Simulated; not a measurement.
# Bands of Sn along high-symmetry lines, by shell

Sn, cubic, space group Fd3̄m (No. 227), a = 6.474 Å. Computed with LDA and spin–orbit coupling (a plane-wave cutoff of 420 eV and 12 × 12 × 12 k-points). The size of the dots shows how much of each state lies on each shell, as shares of the weight projected on atoms.

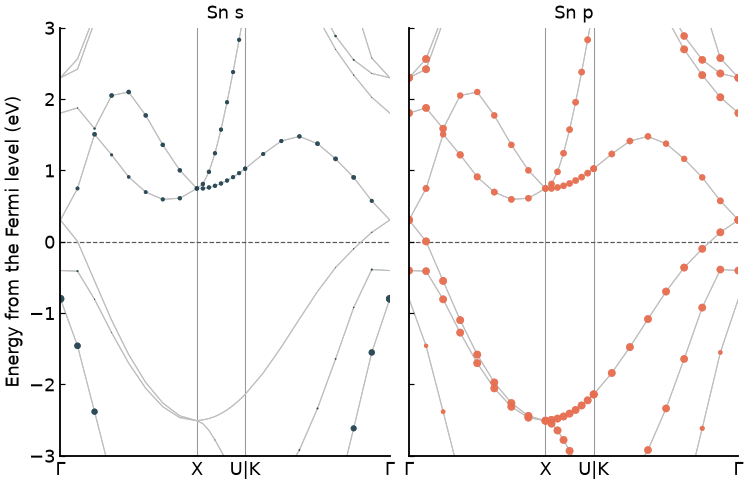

Within 0.3 eV of the Fermi level the states on these lines have 99 % of their weight on Sn p and 1 % on Sn s.

Cost of the run (SCF and bands, LDA, spin-orbit, Sn, 2 atoms, k-mesh 12×12×12, cutoff 420 eV): 7.6 s of wall time on 4 threads of AMD EPYC 9B14 (Zen 4), shared host.
